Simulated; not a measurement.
# C₂H₈BClSe: single points with varied inputs, part 2 of 2

Gaussian basis; the settings change from run to run. The steps go on from the part before.

### 7 PBEsol/def2-SVP

in.yaml

```yaml
crystal:
  periodic: [false, false, false]
  atoms:
    - {symbol: C, position_ang: [-1.593201, 0.067926, -0.340661]}
    - {symbol: B, position_ang: [-0.078742, -0.069198, -0.687473]}
    - {symbol: C, position_ang: [0.759123, -1.367354, -0.474275]}
    - {symbol: Cl, position_ang: [0.673238, 1.250029, -1.619875]}
    - {symbol: Se, position_ang: [0.865777, 1.205843, 2.241471]}
    - {symbol: H, position_ang: [-1.920043, 1.099839, -0.206256]}
    - {symbol: H, position_ang: [-2.159303, -0.329276, -1.195227]}
    - {symbol: H, position_ang: [-1.879894, -0.525079, 0.530065]}
    - {symbol: H, position_ang: [0.592933, -2.008822, -1.351443]}
    - {symbol: H, position_ang: [1.834110, -1.190814, -0.419761]}
    - {symbol: H, position_ang: [0.435260, -1.937465, 0.398708]}
    - {symbol: H, position_ang: [2.136322, 1.338423, 1.521077]}
    - {symbol: H, position_ang: [0.354718, 2.431147, 1.618351]}
basis:
  gaussian: {orbitals: def2-SVP}
hamiltonian: {xc: {name: PBEsol}}
output: {forces: true}
```

Run with:

```console
dft run in.yaml --threads 4 --pin off --events-out ev --progress --plain --max-ram 11315MiB
```

Output:

```text
Functional definition: PBEsol
  name "PBEsol"
  cite "Perdew et al., Phys. Rev. Lett. 100, 136406 (2008) doi:10.1103/PhysRevLett.100.136406"
  cite "Perdew, Burke & Ernzerhof, Phys. Rev. Lett. 77, 3865 (1996) doi:10.1103/PhysRevLett.77.3865"
  parent pbesol
  exchange = pbesol_x
  correlation = pbesol_c
1475 factors; their error is unknown
mean field evaluation 1: about -80632.2065 eV, gradient 7.2e1 eV
mean field evaluation 2: about -80614.2267 eV, gradient 1.0e2 eV
mean field evaluation 4: about -80645.0887 eV, gradient 7.7e0 eV
mean field evaluation 8: about -80645.2523 eV, gradient 8.5e-2 eV
mean field evaluation 16: about -80645.1199 eV, gradient 6.6e-5 eV
mean field -80645.11988664 eV, -2963.6534926084 hartree, gradient 6.6e-5 eV, S^2 0.000000; 0 other end points of the search recorded, 0 dependent functions left out
the calculation of the forces begins
reference -80645.11992378 eV, -2963.6534939732 hartree; 38, 38 occupied and 94, 94 virtual orbitals, 1475 factors
Total energy: -80645.11992378 eV, -2963.6534939732 hartree
Atom 0 at    -1.593201     0.067926    -0.340661 Å, force     0.440363    -0.031736    -0.057640 eV/Å
Atom 1 at    -0.078742    -0.069198    -0.687473 Å, force     0.040330     0.053823     0.131695 eV/Å
Atom 2 at     0.759123    -1.367354    -0.474275 Å, force    -0.232733     0.378981    -0.019507 eV/Å
Atom 3 at     0.673238     1.250029    -1.619875 Å, force     0.087995     0.153927    -0.103805 eV/Å
Atom 4 at     0.865777     1.205843     2.241471 Å, force    -0.202373    -0.354979     0.284053 eV/Å
Atom 5 at    -1.920043     1.099839    -0.206256 Å, force    -0.191324     0.601683     0.054669 eV/Å
Atom 6 at    -2.159303    -0.329276    -1.195227 Å, force    -0.300852    -0.213382    -0.454995 eV/Å
Atom 7 at    -1.879894    -0.525079     0.530065 Å, force    -0.166268    -0.349449     0.486654 eV/Å
Atom 8 at     0.592933    -2.008822    -1.351443 Å, force    -0.090428    -0.341958    -0.466902 eV/Å
Atom 9 at     1.834110    -1.190814    -0.419761 Å, force     0.625160     0.103469     0.008123 eV/Å
Atom 10 at     0.435260    -1.937465     0.398708 Å, force    -0.194310    -0.332240     0.488341 eV/Å
Atom 11 at     2.136322     1.338423     1.521077 Å, force     0.273194     0.054978    -0.185186 eV/Å
Atom 12 at     0.354718     2.431147     1.618351 Å, force    -0.088753     0.276882    -0.165500 eV/Å
Dipole moment:    -0.029178    -0.059945     0.118410 e Å
```

It took 3.3 s on 4 threads of AMD EPYC, shared host; peak memory 0.61 GiB.

Largest force 0.634 eV/Å, dipole 0.65 D.

### 8 PBE0/aug-cc-pVTZ

Set apart from the defaults: density fitting with def2-universal-jkfit, a point charge of -1.00 e beside it, D4 dispersion.

Edit in.yaml of step 7 so:

```diff
@@ -17,4 +17,4 @@
 basis:
-  gaussian: {orbitals: def2-SVP}
-hamiltonian: {xc: {name: PBEsol}}
+  gaussian: {orbitals: aug-cc-pVTZ, fitting: {mean_field: def2-universal-jkfit}, point_charges: [{charge: -1.00, position_ang: [5.181, 0.916, -0.303]}]}
+hamiltonian: {xc: {name: PBE0}, dispersion: d4}
 output: {forces: true}
```

Launched as before.

Output:

```text
Functional definition: PBE0
  name "PBE0"
  cite "Adamo & Barone, J. Chem. Phys. 110, 6158 (1999) doi:10.1063/1.478522"
  cite "Perdew, Burke & Ernzerhof, Phys. Rev. Lett. 77, 3865 (1996) doi:10.1103/PhysRevLett.77.3865"
  parent pbe
  parameter a = 0.25
  parameter kappa = 0.804
  parameter beta = 0.06672455060314922
  exchange = (1 - a)*pbe_x(kappa = kappa, mu = beta*pi^2/3) + a*exact_x
  correlation = pbe_c(beta = beta)
763 factors; integrals over basis functions are off by at most 1.0e0 eV
mean field evaluation 1: about -80729.5234 eV, gradient 7.3e1 eV
mean field evaluation 2: about -80722.2430 eV, gradient 8.5e1 eV
mean field evaluation 4: about -80742.0419 eV, gradient 5.4e0 eV
mean field evaluation 8: about -80742.1159 eV, gradient 1.3e-1 eV
mean field evaluation 16: about -80742.1159 eV, gradient 6.4e-5 eV
mean field -80742.11589581 eV, -2967.2180301992 hartree, gradient 6.4e-5 eV, S^2 0.000000; 0 other end points of the search recorded, 0 dependent functions left out
the calculation of the forces begins
reference -80742.11595356 eV, -2967.2180323214 hartree; 38, 38 occupied and 393, 393 virtual orbitals, 763 factors
Total energy: -80742.37626245 eV, -2967.2275984969 hartree
Atom 0 at    -1.593201     0.067926    -0.340661 Å, force    -0.195669    -0.010070     0.016861 eV/Å
Atom 1 at    -0.078742    -0.069198    -0.687473 Å, force     0.281643     0.061339    -0.057520 eV/Å
Atom 2 at     0.759123    -1.367354    -0.474275 Å, force     0.001681    -0.013364    -0.003581 eV/Å
Atom 3 at     0.673238     1.250029    -1.619875 Å, force    -0.121343    -0.062094     0.011686 eV/Å
Atom 4 at     0.865777     1.205843     2.241471 Å, force     0.003037     0.028703    -0.030085 eV/Å
Atom 5 at    -1.920043     1.099839    -0.206256 Å, force     0.019855    -0.008976     0.011624 eV/Å
Atom 6 at    -2.159303    -0.329276    -1.195227 Å, force     0.012269     0.001423     0.005745 eV/Å
Atom 7 at    -1.879894    -0.525079     0.530065 Å, force     0.007597     0.012107     0.004988 eV/Å
Atom 8 at     0.592933    -2.008822    -1.351443 Å, force     0.003534     0.002112    -0.006560 eV/Å
Atom 9 at     1.834110    -1.190814    -0.419761 Å, force     0.004421     0.056178    -0.007242 eV/Å
Atom 10 at     0.435260    -1.937465     0.398708 Å, force    -0.018925    -0.000848     0.005204 eV/Å
Atom 11 at     2.136322     1.338423     1.521077 Å, force     0.159063    -0.045096    -0.064918 eV/Å
Atom 12 at     0.354718     2.431147     1.618351 Å, force    -0.022769    -0.003584     0.011633 eV/Å
Dipole moment:     0.328668    -0.099967     0.076554 e Å
```

Wall time 21 s (4 threads of AMD EPYC, shared host); peak memory 1.2 GiB.

Largest force 0.294 eV/Å, dipole 1.69 D.

### 9 HSE06/def2-TZVPP

This run has relativity set to scalar.

Edit in.yaml of step 8 so:

```diff
@@ -17,4 +17,4 @@
 basis:
-  gaussian: {orbitals: aug-cc-pVTZ, fitting: {mean_field: def2-universal-jkfit}, point_charges: [{charge: -1.00, position_ang: [5.181, 0.916, -0.303]}]}
-hamiltonian: {xc: {name: PBE0}, dispersion: d4}
+  gaussian: {orbitals: def2-TZVPP}
+hamiltonian: {xc: {name: HSE06}, pseudopotentials: {relativity: scalar}}
 output: {forces: true}
```

The command is unchanged.

Output:

```text
Functional definition: HSE06
  name "HSE06"
  cite "Heyd, Scuseria & Ernzerhof, J. Chem. Phys. 118, 8207 (2003) doi:10.1063/1.1564060"
  cite "Krukau, Vydrov, Izmaylov & Scuseria, J. Chem. Phys. 125, 224106 (2006) doi:10.1063/1.2404663"
  cite "Heyd & Scuseria, J. Chem. Phys. 120, 7274 (2004) doi:10.1063/1.1668634"
  cite "Ernzerhof & Perdew, J. Chem. Phys. 109, 3313 (1998) doi:10.1063/1.476928"
  cite "Perdew, Burke & Ernzerhof, Phys. Rev. Lett. 77, 3865 (1996) doi:10.1103/PhysRevLett.77.3865"
  parent pbe
  parameter a = 0.25
  parameter omega = 0.11/bohr
  # The whole range is PBE's own exchange, as in plane waves. The composition of these papers is wPBEh.
  exchange = pbe_x - a*pbe_x_sr(omega) + a*exact_x_sr(omega)
  correlation = pbe_c
1738 factors; their error is unknown
129 factors; integrals over basis functions are off by at most 5.3e-7 eV
mean field evaluation 1: about -81361.4357 eV, gradient 7.0e1 eV
mean field evaluation 2: about -81353.9296 eV, gradient 8.3e1 eV
mean field evaluation 4: about -81372.7621 eV, gradient 5.3e0 eV
mean field evaluation 8: about -81372.8277 eV, gradient 3.7e-2 eV
mean field evaluation 16: about -81373.2727 eV, gradient 2.2e-4 eV
mean field -81373.27265464 eV, -2990.4126132727 hartree, gradient 1.3e-5 eV, S^2 0.000000; 0 other end points of the search recorded, 0 dependent functions left out
the calculation of the forces begins
reference -81373.27270178 eV, -2990.4126150053 hartree; 38, 38 occupied and 257, 257 virtual orbitals, 1738 factors
Total energy: -81373.27270178 eV, -2990.4126150053 hartree
Relativity: scalar
Atom 0 at    -1.593201     0.067926    -0.340661 Å, force    -0.023251    -0.000427    -0.006784 eV/Å
Atom 1 at    -0.078742    -0.069198    -0.687473 Å, force     0.004017     0.007931    -0.016084 eV/Å
Atom 2 at     0.759123    -1.367354    -0.474275 Å, force     0.009650    -0.020553    -0.008774 eV/Å
Atom 3 at     0.673238     1.250029    -1.619875 Å, force    -0.008285    -0.012727    -0.009205 eV/Å
Atom 4 at     0.865777     1.205843     2.241471 Å, force     0.126932     0.222740    -0.177216 eV/Å
Atom 5 at    -1.920043     1.099839    -0.206256 Å, force     0.000768    -0.020049    -0.002988 eV/Å
Atom 6 at    -2.159303    -0.329276    -1.195227 Å, force     0.005709     0.007478     0.017701 eV/Å
Atom 7 at    -1.879894    -0.525079     0.530065 Å, force     0.000305     0.010536    -0.017081 eV/Å
Atom 8 at     0.592933    -2.008822    -1.351443 Å, force     0.005498     0.007560     0.017681 eV/Å
Atom 9 at     1.834110    -1.190814    -0.419761 Å, force    -0.018443    -0.008353    -0.001900 eV/Å
Atom 10 at     0.435260    -1.937465     0.398708 Å, force     0.007750     0.005988    -0.017487 eV/Å
Atom 11 at     2.136322     1.338423     1.521077 Å, force    -0.195968    -0.013785     0.118711 eV/Å
Atom 12 at     0.354718     2.431147     1.618351 Å, force     0.085319    -0.186340     0.103424 eV/Å
Dipole moment:    -0.071036    -0.130098     0.138287 e Å
```

Run time: 19 s. Hardware: 4 threads of AMD EPYC, shared host; peak memory 1.2 GiB.

Largest force 0.312 eV/Å, dipole 0.97 D.

### 10 r2SCAN/aug-cc-pVDZ

Options: relativity set to none.

Edit in.yaml of step 9 so:

```diff
@@ -17,4 +17,3 @@
 basis:
-  gaussian: {orbitals: def2-TZVPP}
-hamiltonian: {xc: {name: HSE06}, pseudopotentials: {relativity: scalar}}
-output: {forces: true}
+  gaussian: {orbitals: aug-cc-pVDZ}
+hamiltonian: {xc: {name: r2SCAN}, pseudopotentials: {relativity: none}}
```

The command is unchanged.

Output:

```text
Functional definition: r2SCAN
  name "r2SCAN"
  cite "Furness, Kaplan, Ning, Perdew & Sun, J. Phys. Chem. Lett. 11, 8208 (2020) doi:10.1021/acs.jpclett.0c02405"
  cite "Furness, Kaplan, Ning, Perdew & Sun, J. Phys. Chem. Lett. 11, 9248 (2020) doi:10.1021/acs.jpclett.0c03077"
  parent r2scan
  parameter k0 = 0.174
  parameter k1 = 0.065
  parameter a1 = 4.9479
  exchange = r2scan_x(k0 = k0, k1 = k1, a1 = a1)
  correlation = r2scan_c
1959 factors; their error is unknown
mean field evaluation 1: about -80735.1572 eV, gradient 8.1e1 eV
mean field evaluation 2: about -80666.9929 eV, gradient 1.4e2 eV
mean field evaluation 4: about -80750.9742 eV, gradient 1.2e1 eV
mean field evaluation 8: about -80751.4439 eV, gradient 3.9e-1 eV
mean field evaluation 16: about -80751.4002 eV, gradient 3.5e-4 eV
mean field -80751.40017471 eV, -2967.5592211555 hartree, gradient 3.3e-5 eV, S^2 0.000000; 0 other end points of the search recorded, 0 dependent functions left out
reference -80751.40021191 eV, -2967.5592225228 hartree; 38, 38 occupied and 166, 166 virtual orbitals, 1959 factors
Total energy: -80751.40021191 eV, -2967.5592225228 hartree
```

Run time: 13 s. Hardware: 4 threads of AMD EPYC, shared host; peak memory 0.61 GiB.

### 11 All runs side by side

| level | charge | multiplicity | geometry | functions | energy (eV) | time |
| --- | --- | --- | --- | --- | --- | --- |
| LC-wPBE/STO-3G | 0 | 1 | relaxed | 50 | -79843.294 | 4.1 s |
| RPBE/def2-mTZVPP | 0 | 1 | shaken | 160 | -80747.993 | 7 s |
| PBE0-DH/def2-SVPD | 0 | 1 | scaled | 192 | -80721.888 | 32 s |
| BLYP/def2-mTZVPP | 0 | 3 | relaxed | 160 | -80750.240 | 6.5 s |
| wPBEh/aug-cc-pVDZ | 0 | 1 | shaken | 204 | -80737.713 | 21 s |
| PBEsol/def2-SVP | 0 | 1 | relaxed | 132 | -80645.120 | 3.3 s |
| PBE0/aug-cc-pVTZ | 0 | 1 | relaxed, point charge | 431 | -80742.376 | 21 s |
| HSE06/def2-TZVPP | 0 | 1 | relaxed | 295 | -81373.273 | 19 s |
| r2SCAN/aug-cc-pVDZ | 0 | 1 | relaxed | 204 | -80751.400 | 13 s |

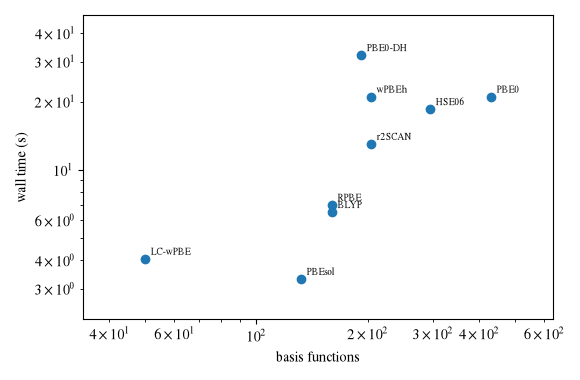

Wall time against the number of basis functions (shared host).

### 12 Outcome

The summary covers parts 1 to 2.

| quantity | value |
| --- | --- |
| runs | 9 |
| quickest | PBEsol/def2-SVP, 3.3 s |
| slowest | PBE0-DH/def2-SVPD, 32 s |
| spread of total energies, same state and geometry | 1530.0 eV |
| dipole, same state and geometry | 0.65 to 0.97 D |

What this shows: PBE0-DH/def2-SVPD took 10 times as long as PBEsol/def2-SVP. The jobs differ in tasks and options as well as level. The totals spread over 1530 eV; they can't be compared across methods or bases. Some of these runs are scalar-relativistic and others not, which shifts the totals of all-electron atoms past neon by several eV an atom and more; core potentials, where a basis has them, take the core out of the total altogether. At the PBE0-D4/def2-TZVP geometry and in the same state, the sound runs without point charges leave forces up to 0.84 eV/Å (LC-wPBE/STO-3G), against 12.1 eV/Å where the atoms were moved. At that geometry and state the dipole changes by 49 % between the lowest and highest value.
